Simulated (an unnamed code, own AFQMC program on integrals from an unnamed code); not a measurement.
# PdO₃ (singlet): AFQMC on the coupled-cluster ladder at distance Pd1–O2 = 1.584 Å, def2-SVP

How near does AFQMC come to the top of the ladder for PdO₃ (singlet)?

Computed with the unnamed code, Gaussian basis, and an in-house AFQMC program on its integrals; all values are calculated. Level: def2-SVP, frozen cores.

The runs, in order: CCSD(T) on RHF; PBE (unrestricted); CCSDT(Q) on RHF; r2SCAN (unrestricted); PBE0 (unrestricted); B3LYP (unrestricted); wB97M-V (unrestricted); B2PLYP (unrestricted); Phaseless AFQMC, CISD trial on RHF; UHF; CCSD(T) on UHF; Phaseless AFQMC, CISD trial on UHF.

7 further runs of the same task are left out: 2 that didn't finish, 5 set aside as unsound or not needed.

### Step 1. What is computed

The geometry derives from a PBE0/def2-TZVP stationary point (not a proven minimum). One bond is set to the value named and the two fragments are kept rigid. No spin-orbit coupling is included. Elements past krypton take def2 core potentials.

4 atoms, charge 0, spin multiplicity 1.

Atoms are counted from 1 here; the program's logs count them from 0.

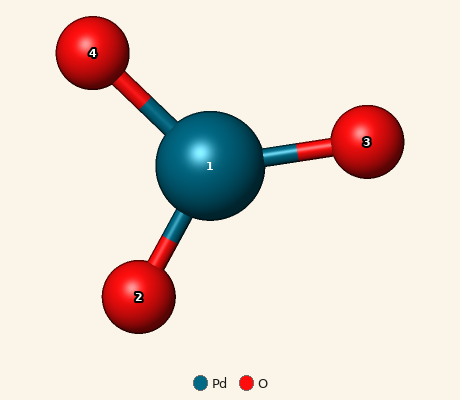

The structure; palladium blue, oxygen red; atoms are numbered from 1 in the order of the file.

As a file:

```mol
O3Pd
  3D, bonds by distance, orders not assigned

  4  3  0  0  0  0  0  0  0  0999 V2000
    0.0000    0.0115    0.0339 Pd  0  0
    0.0000    1.2706   -0.9272 O   0  0
    0.0000    0.0115    1.7139 O   0  0
    0.0000   -1.3590   -1.0123 O   0  0
  1  2  8  0
  1  3  8  0
  1  4  8  0
M  END
```

### Step 2. CCSD(T) on RHF

File in.yaml:

```yaml
crystal:
  periodic: [false, false, false]
  atoms:
    - {symbol: Pd, position_ang: [0.000000, 0.011548, 0.033929]}
    - {symbol: O, position_ang: [0.000000, 1.270599, -0.927239]}
    - {symbol: O, position_ang: [0.000000, 0.011548, 1.713879]}
    - {symbol: O, position_ang: [0.000000, -1.358955, -1.012322]}
basis:
  gaussian: {orbitals: def2-SVP}
magnetization: {spin_polarized: false}
correlation: {method: ccsd_t, electrons: outside_noble_gas, hamiltonian_folder: ham}
```

Command:

```sh
$ dft run in.yaml --threads 1 --pin off --events-out ev --progress --plain --max-ram 24576MiB --backend cuda --devices 0, --max-vram 18GiB
```

The log of the run, cut to the lines that bear on the results:

```text
Functional definition: HF
  name "HF"
  cite "Fock, Z. Phys. 61, 126 (1930) doi:10.1007/BF01340294"
  parent pbe
[...]
710 factors; integrals over basis functions are off by at most 1.0e-3 eV
[...]
mean field -9546.77950472 eV, -350.8376757591 hartree, gradient 1.8e-6 eV, S^2 0.000000; 20 other end points of the search recorded, 0 dependent functions left out; unrestricted orbitals would lower it
[...]
determinant -9546.77950472 eV, -350.8376757591 hartree, with singles and doubles -9572.86276484 eV, -351.7962178886 hartree
determinant -9546.67132438 eV, -350.8337002048 hartree, with singles and doubles -9572.23777724 eV, -351.7732500179 hartree
determinant -9546.54807399 eV, -350.8291708363 hartree, with singles and doubles -9572.50289299 eV, -351.7829928419 hartree
determinant -9546.40745994 eV, -350.8240033654 hartree, with singles and doubles -9572.80270398 eV, -351.7940106924 hartree
determinant -9546.15272444 eV, -350.8146420086 hartree, with singles and doubles -9570.15823165 eV, -351.6968281269 hartree
determinant -9545.01813077 eV, -350.7729464600 hartree, with singles and doubles -9569.68677254 eV, -351.6795023243 hartree
determinant -9544.68324347 eV, -350.7606395787 hartree, with singles and doubles -9569.65460382 eV, -351.6783201457 hartree
determinant -9546.77950472 eV, -350.8376757591 hartree, with singles and doubles -9573.00269116 eV, -351.8013600860 hartree
determinant -9546.54807399 eV, -350.8291708363 hartree, with singles and doubles -9572.43969283 eV, -351.7806702787 hartree
determinant -9546.40745994 eV, -350.8240033654 hartree, with singles and doubles -9572.91043075 eV, -351.7979695785 hartree
determinant -9546.20349442 eV, -350.8165077707 hartree, with singles and doubles -9572.88075825 eV, -351.7968791339 hartree
determinant -9546.20349442 eV, -350.8165077707 hartree, with singles and doubles -9572.88370395 eV, -351.7969873867 hartree
[...]
unrestricted determinant -9551.98970209 eV, -351.0291469808 hartree, S^2 1.7626
7 core orbitals not correlated: weight in the atoms' cores, before any rotation towards them, 0.997 or more for the frozen orbitals, at most 0.001 for the correlated occupied ones
reference -9546.20349442 eV, -350.8165077707 hartree; 14, 14 occupied and 52, 52 virtual orbitals, 710 factors
second order -31.45914616 eV of doubles, -0.00000000 eV of singles
cycle   1  -24.72417961 eV  change     1.4e0 eV  update   2.2e-1
[...]
cycle  22  -26.68019797 eV  change   -5.0e-6 eV  update   6.5e-6
perturbative correction -2.63352455 eV, -0.0967802421 hartree
WARN: these amplitudes may be one of several solutions (largest doubles amplitude 0.30, level shift 5.82 eV)
Total energy: -9575.51721694 eV, -351.8937672039 hartree
```

Run time: 25 s. Hardware: 1 × NVIDIA H100 80GB HBM3 with 1 thread of AMD EPYC 7R13 (Zen 3), shared host; peak host memory 0.8 GiB.

From the report: correlation -29.3137 eV; T1 0.047; largest double amplitude 0.30. The report flags that the cluster equations may have other roots.

This run also writes the integrals to the folder ham.

### Step 3. PBE (unrestricted)

Changes to in.yaml since step 2:

```diff
@@ -9,3 +9,4 @@
   gaussian: {orbitals: def2-SVP}
-magnetization: {spin_polarized: false}
-correlation: {method: ccsd_t, electrons: outside_noble_gas, hamiltonian_folder: ham}
+magnetization: {spin_polarized: true, initial_magnetization: 0}
+hamiltonian: {xc: {name: PBE}}
+output: {orbitals: {seedname: orbitals}}
```

Command:

```sh
$ dft run in.yaml --threads 1 --pin off --events-out ev --progress --plain --max-ram 8192MiB --backend cpu
```

The log of the run, cut to the lines that bear on the results:

```text
Functional definition: PBE
  name "PBE"
  cite "Perdew, Burke & Ernzerhof, Phys. Rev. Lett. 77, 3865 (1996) doi:10.1103/PhysRevLett.77.3865"
  parent pbe
[...]
713 factors; their error is unknown
[...]
mean field -9603.96146438 eV, -352.9390740171 hartree, gradient 1.5e-5 eV, S^2 0.951441; 12 other end points of the search recorded, 0 dependent functions left out
reference -9603.96152635 eV, -352.9390762945 hartree; 21, 21 occupied and 52, 52 virtual orbitals, 713 factors
Total energy: -9603.96152635 eV, -352.9390762945 hartree
```

Wall time 25 s (1 thread of AMD EPYC 7R13 (Zen 3), shared host); peak memory 0.71 GiB.

From the report: ⟨S²⟩ of the determinant 0.951 (pure singlet: 0.00). The determinant is far from a pure spin state, so its energy mixes those of several spin states (harmless only where they are near-degenerate, as at dissociation).

### Step 4. CCSDT(Q) on RHF

Changes to in.yaml since step 3:

```diff
@@ -9,4 +9,3 @@
   gaussian: {orbitals: def2-SVP}
-magnetization: {spin_polarized: true, initial_magnetization: 0}
-hamiltonian: {xc: {name: PBE}}
-output: {orbitals: {seedname: orbitals}}
+magnetization: {spin_polarized: false}
+correlation: {method: ccsdt_q, electrons: outside_noble_gas}
```

Command:

```sh
$ dft run in.yaml --threads 1 --pin off --events-out ev --progress --plain --max-ram 24576MiB --backend cuda --devices 0, --max-vram 18GiB
```

The log of the run, cut to the lines that bear on the results:

```text
Functional definition: HF
  name "HF"
  cite "Fock, Z. Phys. 61, 126 (1930) doi:10.1007/BF01340294"
  parent pbe
[...]
1341 factors; integrals over basis functions are off by at most 1.2e-7 eV
[...]
mean field -9546.78017841 eV, -350.8377005165 hartree, gradient 1.8e-6 eV, S^2 0.000000; 20 other end points of the search recorded, 0 dependent functions left out; unrestricted orbitals would lower it
[...]
determinant -9546.78017841 eV, -350.8377005165 hartree, with singles and doubles -9572.86351582 eV, -351.7962454863 hartree
determinant -9546.67199383 eV, -350.8337248064 hartree, with singles and doubles -9572.23852654 eV, -351.7732775539 hartree
determinant -9546.54874546 eV, -350.8291955123 hartree, with singles and doubles -9572.50365957 eV, -351.7830210133 hartree
determinant -9546.40815787 eV, -350.8240290140 hartree, with singles and doubles -9572.80345564 eV, -351.7940383154 hartree
[...]
determinant -9546.40815787 eV, -350.8240290140 hartree, with singles and doubles -9572.91118113 eV, -351.7979971543 hartree
determinant -9546.20420247 eV, -350.8165337910 hartree, with singles and doubles -9572.88445095 eV, -351.7970148382 hartree
[...]
unrestricted determinant -9551.99040773 eV, -351.0291729124 hartree, S^2 1.7626
7 core orbitals not correlated: weight in the atoms' cores, before any rotation towards them, 0.997 or more for the frozen orbitals, at most 0.001 for the correlated occupied ones
reference -9546.20420247 eV, -350.8165337910 hartree; 14, 14 occupied and 52, 52 virtual orbitals, 1341 factors
second order -31.45923053 eV of doubles, -0.00000000 eV of singles
cycle   1  -24.72422020 eV  change     1.4e0 eV  update   2.5e-1
[...]
cycle  54  -29.02923518 eV  change   -1.9e-6 eV  update   8.1e-7
perturbative correction -0.98910223 eV, -0.0363488364 hartree
WARN: these amplitudes may be one of several solutions (largest doubles amplitude 0.50, level shift 5.82 eV)
Total energy: -9576.22253988 eV, -351.9196873437 hartree
```

It took 51 s on 1 × NVIDIA H100 80GB HBM3 with 1 thread of AMD EPYC 7R13 (Zen 3), shared host; peak host memory 0.96 GiB.

From the report: correlation -30.0183 eV; T1 0.068; largest double amplitude 0.50. The report flags that the cluster equations may have other roots.

### Step 5. r2SCAN (unrestricted)

Changes to in.yaml since step 4:

```diff
@@ -9,3 +9,3 @@
   gaussian: {orbitals: def2-SVP}
-magnetization: {spin_polarized: false}
-correlation: {method: ccsdt_q, electrons: outside_noble_gas}
+magnetization: {spin_polarized: true, initial_magnetization: 0}
+hamiltonian: {xc: {name: r2SCAN}}
```

Command:

```sh
$ dft run in.yaml --threads 1 --pin off --events-out ev --progress --plain --max-ram 8192MiB --backend cpu
```

The log of the run, cut to the lines that bear on the results:

```text
Functional definition: r2SCAN
  name "r2SCAN"
  cite "Furness, Kaplan, Ning, Perdew & Sun, J. Phys. Chem. Lett. 11, 8208 (2020) doi:10.1021/acs.jpclett.0c02405"
  cite "Furness, Kaplan, Ning, Perdew & Sun, J. Phys. Chem. Lett. 11, 9248 (2020) doi:10.1021/acs.jpclett.0c03077"
  parent r2scan
[...]
713 factors; their error is unknown
[...]
mean field -9607.26028123 eV, -353.0603033002 hartree, gradient 1.2e-5 eV, S^2 1.013784; 13 other end points of the search recorded, 0 dependent functions left out
reference -9607.26031961 eV, -353.0603047106 hartree; 21, 21 occupied and 52, 52 virtual orbitals, 713 factors
Total energy: -9607.26031961 eV, -353.0603047106 hartree
```

It took 53 s on 1 thread of AMD EPYC 7R13 (Zen 3), shared host; peak memory 0.71 GiB.

From the report: ⟨S²⟩ of the determinant 1.014 (pure singlet: 0.00). The determinant is far from a pure spin state, so its energy mixes those of several spin states (harmless only where they are near-degenerate, as at dissociation).

### Step 6. PBE0 (unrestricted)

Changes to in.yaml since step 5:

```diff
@@ -10,2 +10,3 @@
 magnetization: {spin_polarized: true, initial_magnetization: 0}
-hamiltonian: {xc: {name: r2SCAN}}
+hamiltonian: {xc: {name: PBE0}}
+output: {orbitals: {seedname: orbitals}}
```

Launched as before.

The log of the run, cut to the lines that bear on the results:

```text
Functional definition: PBE0
  name "PBE0"
  cite "Adamo & Barone, J. Chem. Phys. 110, 6158 (1999) doi:10.1063/1.478522"
  cite "Perdew, Burke & Ernzerhof, Phys. Rev. Lett. 77, 3865 (1996) doi:10.1103/PhysRevLett.77.3865"
  parent pbe
[...]
710 factors; integrals over basis functions are off by at most 1.0e-3 eV
[...]
mean field -9600.72641456 eV, -352.8201881289 hartree, gradient 2.3e-5 eV, S^2 1.021367; 12 other end points of the search recorded, 0 dependent functions left out
reference -9600.72646199 eV, -352.8201898722 hartree; 21, 21 occupied and 52, 52 virtual orbitals, 710 factors
Total energy: -9600.72646199 eV, -352.8201898722 hartree
```

Wall time 28 s (1 thread of AMD EPYC 7R13 (Zen 3), shared host); peak memory 1.2 GiB.

From the report: ⟨S²⟩ of the determinant 1.021 (pure singlet: 0.00). The determinant is far from a pure spin state, so its energy mixes those of several spin states (harmless only where they are near-degenerate, as at dissociation).

### Step 7. B3LYP (unrestricted)

Changes to in.yaml since step 6:

```diff
@@ -10,3 +10,2 @@
 magnetization: {spin_polarized: true, initial_magnetization: 0}
-hamiltonian: {xc: {name: PBE0}}
-output: {orbitals: {seedname: orbitals}}
+hamiltonian: {xc: {name: B3LYP}}
```

Same command.

The log of the run, cut to the lines that bear on the results:

```text
Functional definition: B3LYP
  name "B3LYP"
  cite "Stephens, Devlin, Chabalowski & Frisch, J. Phys. Chem. 98, 11623 (1994) doi:10.1021/j100096a001"
  cite "Becke, Phys. Rev. A 38, 3098 (1988) doi:10.1103/PhysRevA.38.3098"
  cite "Lee, Yang & Parr, Phys. Rev. B 37, 785 (1988) doi:10.1103/PhysRevB.37.785"
  cite "Vosko, Wilk & Nusair, Can. J. Phys. 58, 1200 (1980) doi:10.1139/p80-159"
[...]
710 factors; integrals over basis functions are off by at most 1.0e-3 eV
[...]
mean field -9608.85238158 eV, -353.1188119091 hartree, gradient 4.8e-6 eV, S^2 1.019228; 13 other end points of the search recorded, 0 dependent functions left out
reference -9608.85263890 eV, -353.1188213654 hartree; 21, 21 occupied and 52, 52 virtual orbitals, 710 factors
Total energy: -9608.85263890 eV, -353.1188213654 hartree
```

It took 25 s on 1 thread of AMD EPYC 7R13 (Zen 3), shared host; peak memory 1.5 GiB.

From the report: ⟨S²⟩ of the determinant 1.019 (pure singlet: 0.00). The determinant is far from a pure spin state, so its energy mixes those of several spin states (harmless only where they are near-degenerate, as at dissociation).

### Step 8. wB97M-V (unrestricted)

Changes to in.yaml since step 7:

```diff
@@ -10,2 +10,3 @@
 magnetization: {spin_polarized: true, initial_magnetization: 0}
-hamiltonian: {xc: {name: B3LYP}}
+hamiltonian: {xc: {name: wB97M-V}}
+output: {orbitals: {seedname: orbitals}}
```

The command is unchanged.

The log of the run, cut to the lines that bear on the results:

```text
Functional definition: wB97M-V
  name "wB97M-V"
  cite "Mardirossian & Head-Gordon, J. Chem. Phys. 144, 214110 (2016) doi:10.1063/1.4952647"
  cite "Becke, J. Chem. Phys. 107, 8554 (1997) doi:10.1063/1.475007"
  cite "Vydrov & Van Voorhis, J. Chem. Phys. 133, 244103 (2010) doi:10.1063/1.3521275"
  # Of w^i u^j: cxij and so on, Table III.
[...]
  gx(w, u) = 1 - cx + cx01*u + cx10*w
  gss(w, u) = css00 + css04*u^4 + css10*w + css20*w^2 + css43*w^4*u^3
  gos(w, u) = cos00 + cos10*w + (cos20 + cos21*u)*w^2 + (cos60 + cos61*u)*w^6
[...]
      + integral(e_c_pw_mod_opposite_spin*gos(b97_w_opposite, b97_u_opposite)) + vv10(b, c)
710 factors; integrals over basis functions are off by at most 1.0e-3 eV
146 factors; integrals over basis functions are off by at most 1.8e-5 eV
[...]
mean field -9602.82572826 eV, -352.8973364845 hartree, gradient 7.7e-6 eV, S^2 1.016464; 17 other end points of the search recorded, 0 dependent functions left out
reference -9602.82579917 eV, -352.8973390906 hartree; 21, 21 occupied and 52, 52 virtual orbitals, 710 factors
Total energy: -9602.82579917 eV, -352.8973390906 hartree
```

Wall time 2.6 min (1 thread of AMD EPYC 7R13 (Zen 3), shared host); peak memory 1.5 GiB.

From the report: ⟨S²⟩ of the determinant 1.016 (pure singlet: 0.00). The determinant is far from a pure spin state, so its energy mixes those of several spin states (harmless only where they are near-degenerate, as at dissociation).

### Step 9. B2PLYP (unrestricted)

Changes to in.yaml since step 8:

```diff
@@ -10,3 +10,3 @@
 magnetization: {spin_polarized: true, initial_magnetization: 0}
-hamiltonian: {xc: {name: wB97M-V}}
-output: {orbitals: {seedname: orbitals}}
+hamiltonian: {xc: {name: B2PLYP}}
+correlation: {electrons: outside_noble_gas}
```

Same command.

The log of the run, cut to the lines that bear on the results:

```text
Functional definition: B2PLYP
  name "B2PLYP"
  cite "Grimme, J. Chem. Phys. 124, 034108 (2006) doi:10.1063/1.2148954"
  cite "Becke, Phys. Rev. A 38, 3098 (1988) doi:10.1103/PhysRevA.38.3098"
  cite "Lee, Yang & Parr, Phys. Rev. B 37, 785 (1988) doi:10.1103/PhysRevB.37.785"
[...]
710 factors; integrals over basis functions are off by at most 1.0e-3 eV
[...]
mean field -9587.90263993 eV, -352.3489231035 hartree, gradient 3.4e-6 eV, S^2 1.054622; 16 other end points of the search recorded, 0 dependent functions left out
7 core orbitals not correlated: weight in the atoms' cores, before any rotation towards them, 0.997 or more for the frozen orbitals, at most 0.001 for the correlated occupied ones
reference -9587.90280131 eV, -352.3489290342 hartree; 14, 14 occupied and 52, 52 virtual orbitals, 710 factors
second order -31.88448150 eV of doubles, -0.00000000 eV of singles
Total energy: -9596.51161132 eV, -352.6652969666 hartree
```

Wall time 80 s (1 thread of AMD EPYC 7R13 (Zen 3), shared host); peak memory 1.5 GiB.

From the report: ⟨S²⟩ of the determinant 1.055 (pure singlet: 0.00). The determinant is far from a pure spin state, so its energy mixes those of several spin states (harmless only where they are near-degenerate, as at dissociation).

### Step 10. Phaseless AFQMC, CISD trial on RHF

It reads the integrals that the CCSD(T) run on this determinant wrote.

Command:

```sh
$ afqmc ham --method phaseless --trial cisd --walkers 4000 --populations 20 --least-time 60 --time-step 0.005 --steps-per-block 50 --equilibration-blocks 40 --max-blocks 4000 --target-error 0.00032 --factor-cut 1e-05 --seed 6929 --release-times 0.24,0.48,0.8,1.2 --release-step 0.04 --release-every 5 --taylor-order 6
```

The log of the run:

```text
orbitals 66  electrons 14 14  factors 565 of 710
reference energy -350.81650777 Eh
CCSD correlation -0.98047969 Eh in 26 cycles, weight of the determinant in the CISD state 0.6458
energy of the start -351.797026 Eh
 block  time / (1/Eh)  mean weight  energy / Eh
     1     0.250  0.9994  -351.759204
     2     0.500  1.0007  -351.790755
     3     0.750  1.0006  -351.813696
     4     1.000  1.0007  -351.837276
     5     1.250  1.0001  -351.846124
     6     1.500  1.0004  -351.857288
     7     1.750  1.0003  -351.859366
     8     2.000  1.0008  -351.866385
     9     2.250  0.9998  -351.874770
    10     2.500  1.0001  -351.883700
    13     3.250  1.0009  -351.883188
    19     4.750  1.0001  -351.885015
    25     6.250  1.0002  -351.889875
    31     7.750  1.0007  -351.875429
    37     9.250  1.0001  -351.889317
    43    10.750  0.9999  -351.880542
    49    12.250  1.0003  -351.895488
    55    13.750  0.9993  -351.893053
    61    15.250  0.9998  -351.881422
    67    16.750  0.9997  -351.883331
    73    18.250  1.0001  -351.878386
    79    19.750  1.0000  -351.881725
    85    21.250  1.0001  -351.872179
    91    22.750  1.0004  -351.886877
    97    24.250  0.9997  -351.887460
   103    25.750  1.0000  -351.877151
   109    27.250  1.0002  -351.876082
   115    28.750  0.9999  -351.887434
   121    30.250  0.9992  -351.887169
   127    31.750  1.0003  -351.877526
   133    33.250  0.9995  -351.880623
   139    34.750  1.0001  -351.872358
   145    36.250  1.0008  -351.880988
   151    37.750  1.0001  -351.878820
   157    39.250  0.9998  -351.880672
   163    40.750  0.9997  -351.875550
   169    42.250  0.9989  -351.882099
   175    43.750  0.9997  -351.886218
   181    45.250  1.0013  -351.881586
   187    46.750  1.0000  -351.874154
   193    48.250  0.9999  -351.878859
   199    49.750  1.0000  -351.887774
   205    51.250  1.0000  -351.888038
   211    52.750  1.0004  -351.875477
   217    54.250  1.0005  -351.877915
   223    55.750  1.0010  -351.876263
   229    57.250  0.9999  -351.892294
   235    58.750  1.0000  -351.886922
   241    60.250  0.9995  -351.875434
   247    61.750  1.0000  -351.877757
   253    63.250  1.0001  -351.886848
   259    64.750  1.0002  -351.880125
   265    66.250  1.0000  -351.885291
error from the spread of 20 populations
released: time / (1/Eh)  energy / Eh  error  mean overlap
  0.24  -351.888170  0.001196  0.9969
  0.48  -351.891606  0.001066  0.9925
  0.80  -351.895008  0.001408  0.9910
  1.20  -351.895127  0.001961  0.9895
energy -351.881676 +/- 0.000952 Eh
```

Hardware: 1 × NVIDIA H100 80GB HBM3 with 2 threads of AMD EPYC 7R13 (Zen 3), shared host.

Energy -9575.1882 ± 0.0259 eV. Caveats: constraint bias not in the error; error above the target; other roots.

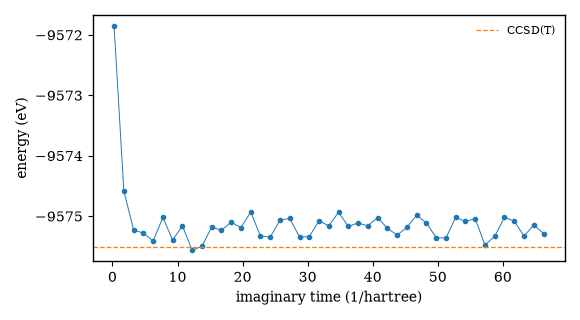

Block energies along the walk.

### Step 11. UHF

Changes to in.yaml since step 9:

```diff
@@ -10,3 +10,3 @@
 magnetization: {spin_polarized: true, initial_magnetization: 0}
-hamiltonian: {xc: {name: B2PLYP}}
-correlation: {electrons: outside_noble_gas}
+hamiltonian: {xc: hf}
+output: {orbitals: {seedname: orbitals}}
```

Command:

```sh
$ dft run in.yaml --threads 1 --pin off --events-out ev --progress --plain --max-ram 24576MiB --backend cuda --devices 0, --max-vram 18GiB
```

The log of the run, cut to the lines that bear on the results:

```text
Functional definition: HF
  name "HF"
  cite "Fock, Z. Phys. 61, 126 (1930) doi:10.1007/BF01340294"
  parent pbe
[...]
710 factors; integrals over basis functions are off by at most 1.0e-3 eV
[...]
mean field -9551.98970211 eV, -351.0291469814 hartree, gradient 2.6e-6 eV, S^2 1.762552; 14 other end points of the search recorded, 0 dependent functions left out
reference -9551.98970211 eV, -351.0291469814 hartree; 21, 21 occupied and 52, 52 virtual orbitals, 710 factors
Total energy: -9551.98970211 eV, -351.0291469814 hartree
```

Wall time 17 s (1 × NVIDIA H100 80GB HBM3 with 1 thread of AMD EPYC 7R13 (Zen 3), shared host); peak host memory 1.5 GiB.

From the report: ⟨S²⟩ of the determinant 1.763 (pure singlet: 0.00). The determinant is far from a pure spin state, so its energy mixes those of several spin states (harmless only where they are near-degenerate, as at dissociation).

[end of part 1 of 2]
